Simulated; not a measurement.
**Magnetic state of SmClO from several starts**

Wanted: the moments of SmClO and the energy of each order that was tried.

Method: PBE with U = 6 eV on Sm f; plane-wave spin-polarised DFT, collinear, default PAW files, self-consistent single point.

The database entry behind the starting cell differs from later determinations by our own check (rounded inner coordinates), so it need not match the best structure at ambient conditions.

In doubt: a part-filled 4f shell, where there is one, can sit in one of many states, so energies may not be the lowest and differences between runs may mislead.

### Step 1. The structure

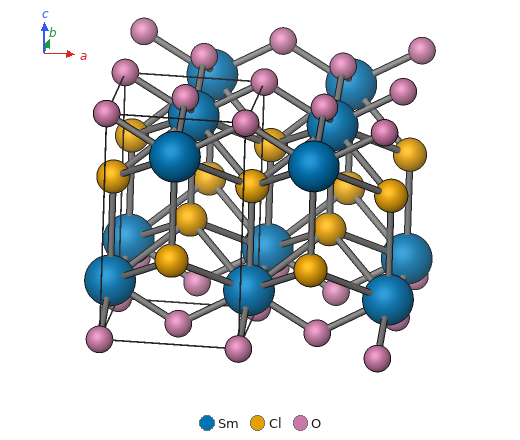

The cell as given, slightly off an axis (samarium blue, chlorine orange, oxygen pink). 2×2×1 cells are drawn. Some periodic images of atoms are drawn too.

### Step 2. Run 1 (ferro ++)

The first start has every moment pointing the same way.

input.yaml reads:

```yaml
crystal:
  lattice:
    - [3.982, 0.0, 0.0]
    - [0.0, 3.982, 0.0]
    - [0.0, 0.0, 6.721]
  atoms:
    - { symbol: Sm, position: [0.0, 0.5, 0.17], spin: 5.0 }
    - { symbol: Sm, position: [0.5, 0.0, 0.83], spin: 5.0 }
    - { symbol: Cl, position: [0.0, 0.5, 0.63] }
    - { symbol: Cl, position: [0.5, 0.0, 0.37] }
    - { symbol: O, position: [0.0, 0.0, 0.0] }
    - { symbol: O, position: [0.5, 0.5, 0.0] }
magnetization:
  spin_polarized: true
kpoints:
  mp_grid: { grid: [8, 8, 4] }
hamiltonian:
  xc: pbe
  hubbard: { sites: [{ species: Sm, l: f, u_eff: 6.0 }] }
scf:
  occupations: { method: fermi_dirac, width: 0.05 }
checkpoint:
  write: ground.run
  compress: false
  write_wavefunctions: false
  write_every: 100000
```

On the command line:

```
> dft run input.yaml --threads 4 --pin off --max-ram 8192MiB --backend cpu --events-out ev --progress --plain --runs-dir out
```

Numbers of over 12 decimals in the logs are rounded to 6 here.

The log of the run:

```text
Sm: projections on atomic orbitals take those of the free atom [Kr 4d10] 4f6 5s2 5p6 5d0 6s2, of charge +0.00 (hamiltonian.pseudopotentials.projection_atoms); the dataset's partial waves leave at most 1.0e-3 of an orbital's norm unspanned inside its sphere
Cl: projections on atomic orbitals take those of the free atom [Ne] 3s2 3p5, of charge +0.00 (hamiltonian.pseudopotentials.projection_atoms); the dataset's partial waves leave at most 2.1e-7 of an orbital's norm unspanned inside its sphere
O: projections on atomic orbitals take those of the free atom [He] 2s2 2p4, of charge +0.00 (hamiltonian.pseudopotentials.projection_atoms); the dataset's partial waves leave at most 1.9e-8 of an orbital's norm unspanned inside its sphere
band count auto-derived: 43 (N_el = 58.0; filled up to band 29; 41 by the electrons, moments and atoms)
Engine: dft, aarch64-unknown-linux-gnu
Pseudopotentials: kind: paw
Pseudopotential: Sm, paw, valence charge 16, recommended cutoff 420 eV (normal), Sm.paw
Pseudopotential: Cl, paw, valence charge 7, recommended cutoff 420 eV (normal), Cl.paw
Pseudopotential: O, paw, valence charge 6, recommended cutoff 420 eV (normal), O.paw
Functional definition: PBE
  parameter kappa = 0.804
  parameter beta = 0.066725
  exchange = pbe_x(kappa = kappa, mu = beta*pi^2/3)
  correlation = pbe_c(beta = beta)
Crystal: 6 atoms, lattice volume = 106.570 Å³
Basis set: ecut = 420 eV, 2087 PW (Γ)
Bands: 48, of which v1, the nominal top of the filled ones, is band 29 counted from 1 (28 counted from 0)
Symmetry: 16 space group operations
Space group: P4/nmm (ITA 129), of the structure as read, at distance tolerance 4.7e-5 Å
Magnetic group: BNS 129.411 (UNI 1071), of the structure as read, at distance tolerance 4.7e-5 Å
k-points: 45 of 256
Non-local potential: Sm, projectors of the file, l = 0: 3, l = 1: 2, l = 2: 2, l = 3: 3
Non-local potential: Cl, projectors of the file, l = 0: 2, l = 1: 2, l = 2: 2
Non-local potential: O, projectors of the file, l = 0: 2, l = 1: 2, l = 2: 1
PAW form: soft (Blöchl's): semilocal exchange-correlation on the pseudo side does not see the compensation charge
PAW one-centre angular grid: Sm, 590 points (default); XC on 64 Gauss nodes
PAW one-centre angular grid: Cl, 110 points (default); XC on 64 Gauss nodes
PAW one-centre angular grid: O, 110 points (default); XC on 64 Gauss nodes
Initial density: superposition of atomic densities (chi_scale 0.1, normalization cell, long waves kept (reshape's long-wave potential 0.05 eV rms))
Initial wavefunctions: pseudopotential atomic-orbital guess
Functional: x = pbe(κ = 0.804, μ = 0.219515), c = pbe(β = 0.066725)
SCF iter   1: F=—  HF=-19796.022284 eV  |F-HF|=—  |Δ(HF+E_count)|=         —  Δρ=3.52e-2 (↑3.28e-2 ↓3.52e-2)  dr2=1.38e1  dr2_m=4.64e-2  M=10.033 μB ∫|m|=10.204 μB  β_m=0.30  ethr=3.10e-3  ⟨swp⟩=5.7  Hψ=16857  notcnv=0  defer=129
preconditioner: auto → Kerker (q_TF=auto, 2.465 Å⁻¹)  [metal: Δε(μ)=0.026 eV  Ē_g=13.213 eV  σ=0.050 eV  W_gap=0.13  n_scr=36 (ndim 8)  ℏωp=26.4 eV  f_vac=0.000  D(μ)=0.50/eV (n_scr^D=0)]
spin=Collinear: Kerker preconditioning applied to the charge; magnetization (m = ρ↑ − ρ↓) channel mixes plain (no charge-response kernel on spin).
SCF iter   2: F=—  HF=-19794.391713 eV  |F-HF|=—  |Δ(HF+E_count)|=    1.63e0  Δρ=2.31e-2 (↑2.11e-2 ↓2.31e-2)  dr2=6.56e0  dr2_m=4.08e-2  M=10.000 μB ∫|m|=10.131 μB  β_m=0.53  ethr=3.10e-3  ⟨swp⟩=3.5  Hψ=7865  notcnv=0  defer=7
preconditioner: auto → Resta (q_TF=auto, 2.465 Å⁻¹)  ε∞=4.9  [insulator: Δε(μ)=2.404 eV  Ē_g=13.429 eV  σ=0.050 eV  W_gap=1.00  n_scr=36 (ndim 8)  ℏωp=26.4 eV  f_vac=0.000  D(μ)=0.00/eV (n_scr^D=0)  ε∞_Penn≈4.9]
spin=Collinear: Resta preconditioning applied to the charge; magnetization (m = ρ↑ − ρ↓) channel mixes plain (no charge-response kernel on spin).
SCF iter   3: F=—  HF=-19792.972434 eV  |F-HF|=—  |Δ(HF+E_count)|=    1.42e0  Δρ=8.24e-3 (↑8.24e-3 ↓7.92e-3)  dr2=1.16e0  dr2_m=1.16e-3  M=10.000 μB ∫|m|=10.145 μB  β_m=0.63  ethr=3.10e-3  ⟨swp⟩=4.4  Hψ=9720  notcnv=0
SCF iter   4: F=—  HF=-19792.621809 eV  |F-HF|=—  |Δ(HF+E_count)|=   3.51e-1  Δρ=4.08e-3 (↑3.81e-3 ↓4.08e-3)  dr2=1.78e-1  dr2_m=7.27e-4  M=10.000 μB ∫|m|=10.163 μB  β_m=0.76  ethr=1.99e-3  ⟨swp⟩=3.3  Hψ=7995  notcnv=0  defer=2
SCF iter   5: F=—  HF=-19792.628868 eV  |F-HF|=—  |Δ(HF+E_count)|=   7.06e-3  Δρ=4.31e-3 (↑4.31e-3 ↓3.42e-3)  dr2=5.88e-2  dr2_m=3.58e-4  M=10.000 μB ∫|m|=10.204 μB  β_m=0.68  ethr=3.06e-4  ⟨swp⟩=4.4  Hψ=9849  notcnv=0
SCF iter   6: F=—  HF=-19792.630836 eV  |F-HF|=—  |Δ(HF+E_count)|=   1.97e-3  Δρ=1.26e-3 (↑1.09e-3 ↓1.26e-3)  dr2=3.83e-3  dr2_m=1.52e-4  M=10.000 μB ∫|m|=10.213 μB  β_m=0.77  ethr=1.01e-4  ⟨swp⟩=2.6  Hψ=8310  notcnv=0
SCF iter   7: F=—  HF=-19792.640329 eV  |F-HF|=—  |Δ(HF+E_count)|=   9.49e-3  Δρ=9.22e-4 (↑9.22e-4 ↓2.20e-4)  dr2=1.34e-3  dr2_m=2.04e-4  M=10.000 μB ∫|m|=10.242 μB  β_m=0.89  ethr=6.60e-6  ⟨swp⟩=2.1  Hψ=8589  notcnv=0
SCF iter   8: F=—  HF=-19792.641084 eV  |F-HF|=—  |Δ(HF+E_count)|=   7.54e-4  Δρ=1.53e-4 (↑1.28e-4 ↓1.53e-4)  dr2=2.09e-4  dr2_m=2.21e-6  M=10.000 μB ∫|m|=10.248 μB  β_m=0.89  ethr=2.31e-6  ⟨swp⟩=2.1  Hψ=6538  notcnv=0
SCF iter   9: F=—  HF=-19792.640952 eV  |F-HF|=—  |Δ(HF+E_count)|=   1.31e-4  Δρ=4.68e-5 (↑4.38e-5 ↓4.68e-5)  dr2=2.26e-5  dr2_m=1.68e-7  M=10.000 μB ∫|m|=10.248 μB  β_m=0.95  ethr=3.61e-7  ⟨swp⟩=2.4  Hψ=7150  notcnv=0
Symmetry: 4 space group operations
k-points: 63 of 256 (time reversal used)
Initial density: handed on by an earlier stage of this run
SCF iter   1: F=—  HF=-19792.766477 eV  |F-HF|=—  |Δ(HF+E_count)|=         —  Δρ=2.56e-2 (↑2.56e-2 ↓6.36e-4)  dr2=1.01e-1  dr2_m=1.66e-1  M=10.000 μB ∫|m|=10.282 μB  ethr=1.72e-6  ⟨swp⟩=9.3  Hψ=34748  notcnv=0  defer=246
iteration 1: the SCF starts in the orbital order of the open f shells that the search before it chose, by its bands or by converging an SCF in each of two, with that order's moments; the next order that was found lies 0.2 meV higher
preconditioner: auto → Resta (q_TF=auto, 2.465 Å⁻¹)  ε∞=4.6  [insulator: Δε(μ)=4.760 eV  Ē_g=13.849 eV  σ=0.050 eV  W_gap=1.00  n_scr=36 (ndim 8)  ℏωp=26.4 eV  f_vac=0.002  D(μ)=0.00/eV (n_scr^D=0)  ε∞_Penn≈4.6]
spin=Collinear: Resta preconditioning applied to the charge; magnetization (m = ρ↑ − ρ↓) channel mixes plain (no charge-response kernel on spin).
SCF iter   2: F=—  HF=-19792.781262 eV  |F-HF|=—  |Δ(HF+E_count)|=   1.48e-2  Δρ=1.72e-3 (↑1.72e-3 ↓1.55e-3)  dr2=9.18e-3  dr2_m=3.98e-4  M=10.000 μB ∫|m|=10.270 μB  β_m=0.30  ethr=1.72e-6  ⟨swp⟩=3.7  Hψ=19438  notcnv=0
SCF iter   3: F=—  HF=-19792.779095 eV  |F-HF|=—  |Δ(HF+E_count)|=   2.17e-3  Δρ=8.30e-4 (↑6.00e-4 ↓8.30e-4)  dr2=1.66e-3  dr2_m=1.75e-4  M=10.000 μB ∫|m|=10.273 μB  β_m=0.38  ethr=1.72e-6  ⟨swp⟩=2.1  Hψ=11259  notcnv=0
SCF iter   4: F=—  HF=-19792.778791 eV  |F-HF|=—  |Δ(HF+E_count)|=   3.04e-4  Δρ=4.29e-4 (↑1.59e-4 ↓4.29e-4)  dr2=2.67e-4  dr2_m=5.29e-5  M=10.000 μB ∫|m|=10.274 μB  β_m=0.59  ethr=1.72e-6  ⟨swp⟩=2.4  Hψ=10547  notcnv=0  defer=2
SCF iter   5: F=—  HF=-19792.778789 eV  |F-HF|=—  |Δ(HF+E_count)|=         —  Δρ=8.64e-5 (↑8.32e-5 ↓8.64e-5)  dr2=1.80e-5  dr2_m=3.30e-6  M=10.000 μB ∫|m|=10.273 μB  β_m=0.59  ethr=4.61e-7  ⟨swp⟩=2.3  Hψ=9417  notcnv=0  defer=81
Mixer restart at iter 5: flushing history
SCF iter   6: F=—  HF=-19792.778793 eV  |F-HF|=—  |Δ(HF+E_count)|=   4.31e-6  Δρ=5.79e-5 (↑5.79e-5 ↓3.96e-5)  dr2=5.44e-6  dr2_m=1.14e-6  M=10.000 μB ∫|m|=10.273 μB  β_m=0.80  ethr=3.10e-8  ⟨swp⟩=2.7  Hψ=9018  notcnv=0  defer=85
SCF iter   7: F=—  HF=-19792.778798 eV  |F-HF|=—  |Δ(HF+E_count)|=   5.04e-6  Δρ=5.22e-5 (↑5.22e-5 ↓4.91e-5)  dr2=9.65e-6  dr2_m=7.27e-8  M=10.000 μB ∫|m|=10.273 μB  β_m=0.67  ethr=9.37e-9  ⟨swp⟩=2.0  Hψ=9641  notcnv=0  defer=92
SCF iter   8: F=—  HF=-19792.778796 eV  |F-HF|=—  |Δ(HF+E_count)|=   2.01e-6  Δρ=9.25e-6 (↑9.25e-6 ↓7.99e-6)  dr2=7.92e-8  dr2_m=3.41e-8  M=10.000 μB ∫|m|=10.273 μB  β_m=0.84  ethr=1.72e-10  ⟨swp⟩=4.7  Hψ=22883  notcnv=0
SCF iter   9: F=-19792.778796 eV  HF=-19792.778796 eV  |F-HF|=3.19e-8  |Δ(HF+E_count)|=   1.60e-7  Δρ=2.94e-6 (↑2.94e-6 ↓1.48e-6)  dr2=1.07e-8  dr2_m=2.72e-9  M=10.000 μB ∫|m|=10.273 μB  ethr=1.37e-10  ⟨swp⟩=1.0  Hψ=16348  notcnv=0
SCF 1 converged in 9 iterations: F = -19792.778796 eV  dr2 = 1.07e-8
  greatest PAW one-centre occupation: 0.989 electrons in one spin orbital (limit 2), on the Sm atom at site 1 (counted from 0), in its partial waves of l = 0
SCF converged after 18 iterations (9 of them in the search for the orbital order of the open f shells)
Magnetization: 10.0000 μB (34.0000 up, 24.0000 down)
Absolute magnetization: 10.2710 μB (∫|ρ↑−ρ↓|, with the PAW one-centre terms)
Spin contamination: 0.0209 ħ² per cell (⟨S²⟩ above its minimum at these occupations)
Per-site moments (μB) at R_I (Å): [(4.863073, 0.946914), (4.863073, 0.946914), (-0.014864, 1.275310), (-0.014864, 1.275310), (-0.046696, 0.946914), (-0.046696, 0.946914)]
Free energy (F): -19792.778796 eV
Harris-Foulkes:  -19792.778796 eV  (|F-HF|=3.19e-8)
Internal energy: -19792.778796 eV  (E = F + TS)
E sigma→0 (E₀):  -19792.778796 eV
Fermi energy:    10.018487 eV
--- Per-component energies (eV) ---
  E_band       = -47.081636
  E_kinetic    = 1371.800696
  E_local      = -4520.567342  (includes V_loc(G=0)·N_el)
  E_nonlocal   = 889.531560
  E_hartree    = 1767.128724
  E_xc         = -732.156924
  E_vxc        = -840.053656  (∫ρ·V_xc dr)
  E_hubbard    = 0.922842  (on-site DFT+U / exact-exchange correction)
  E_vhub       = -28.778467  (the Hubbard potential's part of the band-sum identity)
  E_paw        = -14053.187982  (= ΣΔE_a)
  E_vpaw       = -453.269542  (= ΣTr[D̂ρ^β])
  E_aug_tail   = 0.005069  (compensation charges beyond the density's cutoff)
  E_ewald      = -4516.255438
  E_smearing   = -0.000000  (= −TS)
  E_closure    = 0.000000  (closes the sum)
  Σ components = -19792.778796   (vs F -19792.778796, Δ=0.00e0)
--- Band table (eV; the first three rows and the last of 126) ---
  k-point 0 ↑: bands = [... 25 lower, 6.4973, 6.5303, 6.9932, 6.9948, 7.7558, 7.8576, 8.3114, 8.8175, ... 15 higher]
  k-point 1 ↑: bands = [... 25 lower, 6.5224, 6.8368, 6.8680, 6.8862, 7.9074, 7.9796, 8.1584, 8.7496, ... 15 higher]
  k-point 2 ↑: bands = [... 25 lower, 6.5143, 6.6713, 6.7134, 7.1638, 7.9349, 8.0999, 8.1007, 8.6545, ... 15 higher]
  k-point 62 ↓: bands = [... 25 lower, 13.9179, 14.0555, 14.0604, 14.6618, 14.7159, 14.8021, 14.8911, 14.8928, ... 15 higher]
Occupation matrices written to <dir>
```

Wall time 60 s (4 threads of Arm Neoverse V1, shared host); peak memory 0.86 GiB.

In the SCF lines HF is the Harris–Foulkes energy and dr2 the Hartree energy of the density residual, in eV; the loop may stop once dr2 is under the threshold and the program's other checks hold. Hψ counts applications of the Hamiltonian.

Site moment by atom:

| atom | site moment (μB) |
| --- | --- |
| Sm1 | 4.86 |
| Sm2 | 4.86 |
| Cl3 | -0.01 |
| Cl4 | -0.01 |
| O5 | -0.05 |
| O6 | -0.05 |

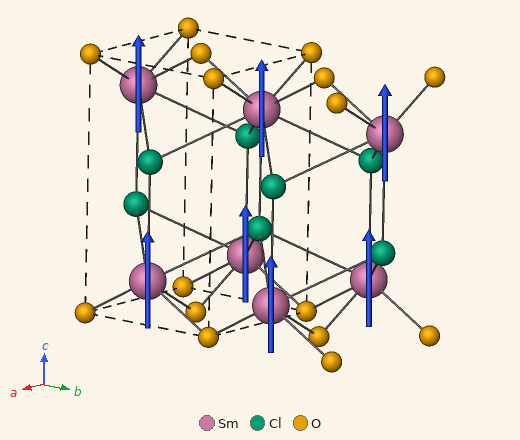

Site moment as arrows, the longest 4.86 μB. Up and down stand for the sign. Arrows give size and sign along the axis of quantisation, drawn up and down the page. 1×2×1 cells are drawn. Some periodic images of atoms are drawn too.

The run ends ferromagnetic, with moments up to 4.86 μB.

(Continued in part 2 of 3.)

[Logs and program files are shortened in this print: banners, set-up blocks, solver, clock and traceback lines can be left out without a mark of their own.]

[Logs are printed without paths, hosts, clocks, repeated set-up lines and the standing remarks that a program may print on its own settings, such as how far it seeks lower states.]

[Hosts, paths, dates, database ids (printed as entryN), source tags and the programs' standing remarks are cut or masked in the printed files.]

[Where a cell is said to come from a database of computed structures, the database is the Materials Project.]
